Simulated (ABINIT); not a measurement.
Run report: TaCuN$_{2}$, G0W0 calculation (part 1 of 3)

System: TaCuN$_{2}$ (4 atoms in the cell).
Method: Kohn-Sham DFT of a periodic cell, PBEsol, PseudoDojo NC SR PBEsol v0.4.1 standard, G0W0, no spin polarisation (ABINIT 10.8.3).

The structure derives from an entry of the Crystallography Open Database.

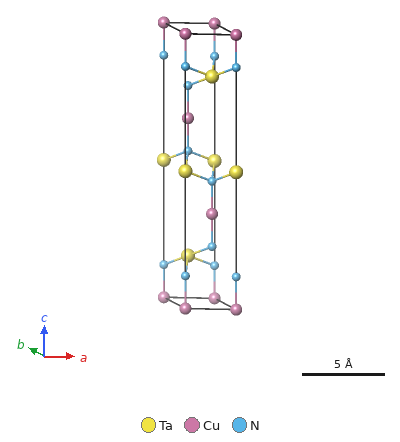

**Figure 1.** The structure as given in the input (ball-and-stick view of the cell 3 times as large as that of the calculation, set on its symmetry axes, seen slightly off an axis). An atom can appear more than once, as a periodic image. Near neighbours in the periodic cell (some may lie outside the picture): Ta has 6 N at 1.99 Å; Cu has 2 N at 2.08 Å; N has 1 Cu at 2.08 Å and 3 Ta at 1.99 Å.

### The input
```
# Datasets
ndtset 4

# Pseudopotentials
pp_dirpath "./"
pseudos "Ta.upf, Cu.upf, N.upf"

# Structure
acell 11.504887791 11.504887791 11.504887791
rprim
     0.2575505835     0.1486968987     0.9547549053
    -0.2575505835     0.1486968987     0.9547549053
     0.0000000000    -0.2973937974     0.9547549053
ntypat 3
znucl 73 29 7
natom 4
typat 1 2 3 3
xred
            1/2            1/2            1/2
            0.0            0.0            0.0
   0.8810000000   0.8810000000   0.8810000000
   0.1190000000   0.1190000000   0.1190000000

# Plane-wave basis
ecut 42.0

# k points
kptopt 1
ngkpt 3 3 3
nshiftk 1
shiftk 0.0 0.0 0.0
istwfk *1

# Exchange and correlation
ixc -116133

# Bands and occupations
occopt 1

# SCF cycle
nstep 80
diemac 6.0

# Output
iomode 3
prteig 0
prtebands 0

# Dataset 1: ground state
nband1 21
tolvrs1 1.0e-12
prtden1 1
prtwf1 0

# Dataset 2: empty bands at fixed density
iscf2 -2
getden2 1
nband2 228
nbdbuf2 20
tolwfr2 1.0e-12
nstep2 120
prtden2 0

# Dataset 3: screening
optdriver3 3
getwfk3 2
nband3 208
ecuteps3 10.4
ecutwfn3 25.0
inclvkb3 2
ppmodel3 1
gwcomp3 1
gwencomp3 2.0

# Dataset 4: self-energy
optdriver4 4
getwfk4 2
nband4 208
ecuteps4 10.4
ecutsigx4 42.0
ecutwfn4 42.0
symsigma4 1
getscr4 3
ppmodel4 1
gw_qprange4 0
gwcomp4 1
gwencomp4 2.0
```

Launch command:
```bash
mpirun --bind-to none -np 4 abinit run.abi > log 2>&1
```

### What the program printed
```
.Version 10.8.3 of ABINIT
 DATASET    1 : space group R-3 m (#166); Bravais hR (rhombohedral)
================================================================================
 Values of the parameters that define the memory need for DATASET  1.
     intxc =       0    ionmov =       0      iscf =       7    lmnmax =       8
     lnmax =       8     mgfft =      72  mpssoang =       4    mqgrid =    3001
     natom =       4  nloc_mem =       1    nspden =       1   nspinor =       1
    nsppol =       1      nsym =      12    n1xccc =    2501    ntypat =       3
    occopt =       1   xclevel =       2
       mpw =        4367          nfft =      373248          nkpt =           6
================================================================================
================================================================================

 DATASET    2 : space group R-3 m (#166); Bravais hR (rhombohedral)
================================================================================
 Values of the parameters that define the memory need for DATASET  2.
     intxc =       0    ionmov =       0      iscf =      -2    lmnmax =       8
     lnmax =       8     mgfft =      72  mpssoang =       4    mqgrid =    3001
     natom =       4  nloc_mem =       1    nspden =       1   nspinor =       1
    nsppol =       1      nsym =      12    n1xccc =    2501    ntypat =       3
    occopt =       1   xclevel =       2
       mpw =        4367          nfft =      373248          nkpt =           6
================================================================================
================================================================================

 DATASET    3 : space group R-3 m (#166); Bravais hR (rhombohedral)
================================================================================
 Values of the parameters that define the memory need for DATASET  3.
     intxc =       0    ionmov =       0      iscf =       7    lmnmax =       8
     lnmax =       8     mgfft =      54  mpssoang =       4    mqgrid =    3001
     natom =       4  nloc_mem =       1    nspden =       1   nspinor =       1
    nsppol =       1      nsym =      12    n1xccc =    2501    ntypat =       3
    occopt =       1   xclevel =       2
       mpw =        2002          nfft =      157464          nkpt =           6
================================================================================
================================================================================

 DATASET    4 : space group R-3 m (#166); Bravais hR (rhombohedral)
================================================================================
 Values of the parameters that define the memory need for DATASET  4.
     intxc =       0    ionmov =       0      iscf =       7    lmnmax =       8
     lnmax =       8     mgfft =      72  mpssoang =       4    mqgrid =    3001
     natom =       4  nloc_mem =       1    nspden =       1   nspinor =       1
    nsppol =       1      nsym =      12    n1xccc =    2501    ntypat =       3
    occopt =       1   xclevel =       2
       mpw =        4367          nfft =      373248          nkpt =           6
================================================================================
================================================================================

--------------------------------------------------------------------------------
------------- Echo of variables that govern the present computation ------------
--------------------------------------------------------------------------------
 -outvars: echo values of preprocessed input variables --------
            acell      1.1504887791E+01  1.1504887791E+01  1.1504887791E+01 Bohr
              amu      1.80947900E+02  6.35460000E+01  1.40067400E+01
           diemac      6.00000000E+00
             ecut1     4.20000000E+01 Hartree
             ecut2     4.20000000E+01 Hartree
             ecut3     2.50000000E+01 Hartree
             ecut4     4.20000000E+01 Hartree
          ecuteps1     0.00000000E+00 Hartree
          ecuteps2     0.00000000E+00 Hartree
          ecuteps3     1.04000000E+01 Hartree
          ecuteps4     1.04000000E+01 Hartree
         ecutsigx1     0.00000000E+00 Hartree
         ecutsigx2     0.00000000E+00 Hartree
         ecutsigx3     0.00000000E+00 Hartree
         ecutsigx4     4.20000000E+01 Hartree
          ecutwfn1     0.00000000E+00 Hartree
          ecutwfn2     0.00000000E+00 Hartree
          ecutwfn3     2.50000000E+01 Hartree
          ecutwfn4     4.20000000E+01 Hartree
           getden1          0
           getden2          1
           getden3          0
           getden4          0
           getscr1          0
           getscr2          0
           getscr3          0
           getscr4          3
           getwfk1          0
           getwfk2          0
           getwfk3          2
           getwfk4          2
           gwcomp1          0
           gwcomp2          0
           gwcomp3          1
           gwcomp4          1
             iscf1          7
             iscf2         -2
             iscf3          7
             iscf4          7
              ixc     -116133
           jdtset        1    2    3    4
         kptrlatt        3    0    0      0    3    0      0    0    3
          kptrlen      1.77785434E+01
            natom           4
            nband1         21
            nband2        228
            nband3        208
            nband4        208
           nbdbuf1          0
           nbdbuf2         20
           nbdbuf3          0
           nbdbuf4          0
           ndtset           4
            ngfft1         72      72      72
            ngfft2         72      72      72
            ngfft3         54      54      54
            ngfft4         72      72      72
             nkpt           6
           npweps1          0
           npweps2          0
           npweps3        549
           npweps4        549
          npwsigx1          0
          npwsigx2          0
          npwsigx3          0
          npwsigx4       4365
            nstep1         80
            nstep2        120
            nstep3         80
            nstep4         80
             nsym          12
           ntypat           3
        optdriver1          0
        optdriver2          0
        optdriver3          3
        optdriver4          4
           prtden1          1
           prtden2          0
           prtden3          1
           prtden4          1
        prtebands           0
           prteig           0
            prtwf1          0
            prtwf2          1
            prtwf3          1
            prtwf4          1
            rprim      2.5755058350E-01  1.4869689870E-01  9.5475490530E-01
                      -2.5755058350E-01  1.4869689870E-01  9.5475490530E-01
                       0.0000000000E+00 -2.9739379740E-01  9.5475490530E-01
          spgroup         166
           tolvrs1     1.00000000E-12
           tolvrs2     0.00000000E+00
           tolvrs3     0.00000000E+00
           tolvrs4     0.00000000E+00
           tolwfr1     0.00000000E+00
           tolwfr2     1.00000000E-12
           tolwfr3     0.00000000E+00
           tolwfr4     0.00000000E+00
            typat      1  2  3  3
           xangst      5.6582025508E-17  3.3988189955E-17  8.7189999938E+00
                       0.0000000000E+00  0.0000000000E+00  0.0000000000E+00
                      -9.9563314435E-17  3.3974609848E-17  1.5362877989E+01
                       1.6542942371E-18  4.2621038516E-18  2.0751219985E+00
            xcart      1.0692453186E-16  6.4228370530E-17  1.6476522080E+01
                       0.0000000000E+00  0.0000000000E+00  0.0000000000E+00
                      -1.8814739647E-16  6.4202707847E-17  2.9031631905E+01
                       3.1261630399E-18  8.0542089998E-18  3.9214122551E+00
             xred      5.0000000000E-01  5.0000000000E-01  5.0000000000E-01
                       0.0000000000E+00  0.0000000000E+00  0.0000000000E+00
                       8.8100000000E-01  8.8100000000E-01  8.8100000000E-01
                       1.1900000000E-01  1.1900000000E-01  1.1900000000E-01
            znucl       73.00000   29.00000    7.00000

================================================================================

 chkinp: Checking input parameters for consistency, jdtset=   1.

 chkinp: Checking input parameters for consistency, jdtset=   2.

 chkinp: Checking input parameters for consistency, jdtset=   3.

 chkinp: Checking input parameters for consistency, jdtset=   4.

================================================================================
== DATASET  1 ==================================================================

--- !DatasetInfo
iteration_state: {dtset: 1, }
dimensions: {natom: 4, nkpt: 6, mband: 21, nsppol: 1, nspinor: 1, nspden: 1, mpw: 4367, }
cutoff_energies: {ecut:  42.0, pawecutdg:  -1.0, }
electrons: {nelect:   4.20000000E+01, charge:   0.00000000E+00, occopt:   1.00000000E+00, tsmear:   1.00000000E-02, }
meta: {optdriver: 0, ionmov: 0, optcell: 0, iscf: 7, paral_kgb: 0, }
...

 Real(R)+Recip(G) space primitive vectors, cartesian coordinates (Bohr,Bohr^-1):
 R(1)=  2.9630906  1.7107411 10.9843481  G(1)=  0.1687427  0.0974237  0.0303462
 R(2)= -2.9630906  1.7107411 10.9843481  G(2)= -0.1687427  0.0974237  0.0303462
 R(3)=  0.0000000 -3.4214823 10.9843481  G(3)=  0.0000000 -0.1948473  0.0303462
 Unit cell volume ucvol=  3.3408329E+02 bohr^3
 Angles (23,13,12)=  2.98495439E+01  2.98495439E+01  2.98495439E+01 degrees

 getcut: wavevector=  0.0000  0.0000  0.0000  ngfft=  72  72  72
         ecut(hartree)=     42.000   => boxcut(ratio)=   2.14539

--- Pseudopotential description ------------------------------------------------
- pspini: atom type   1  psp file is ./Ta.upf
  73.00000  13.00000  180301                  znucl, zion, pspdat
12 -116133 3 -1 1432                          pspcod,pspxc,lmax,lloc,mmax
     nproj     2     2     2     2

- pspini: atom type   2  psp file is ./Cu.upf
  29.00000  19.00000  180301                  znucl, zion, pspdat
12 -116133 2 -1 1492                          pspcod,pspxc,lmax,lloc,mmax
     nproj     2     2     2     0

- pspini: atom type   3  psp file is ./N.upf
   7.00000   5.00000  180301                  znucl, zion, pspdat
12 -116133 1 -1 1058                          pspcod,pspxc,lmax,lloc,mmax
     nproj     2     2     0     0

   2.26266049E+03                                ecore*ucvol(ha*bohr**3)
--------------------------------------------------------------------------------

================================================================================

--- !BeginCycle
iteration_state: {dtset: 1, }
solver: {iscf: 7, nstep: 80, nline: 4, wfoptalg: 0, }
tolerances: {tolvrs: 1.00E-12, }
...
```

Timing: the ABINIT run behind this (4 atoms in its input) took 9 min on 4 MPI ranks of Arm Neoverse V1. The host was shared, so the time is rough.
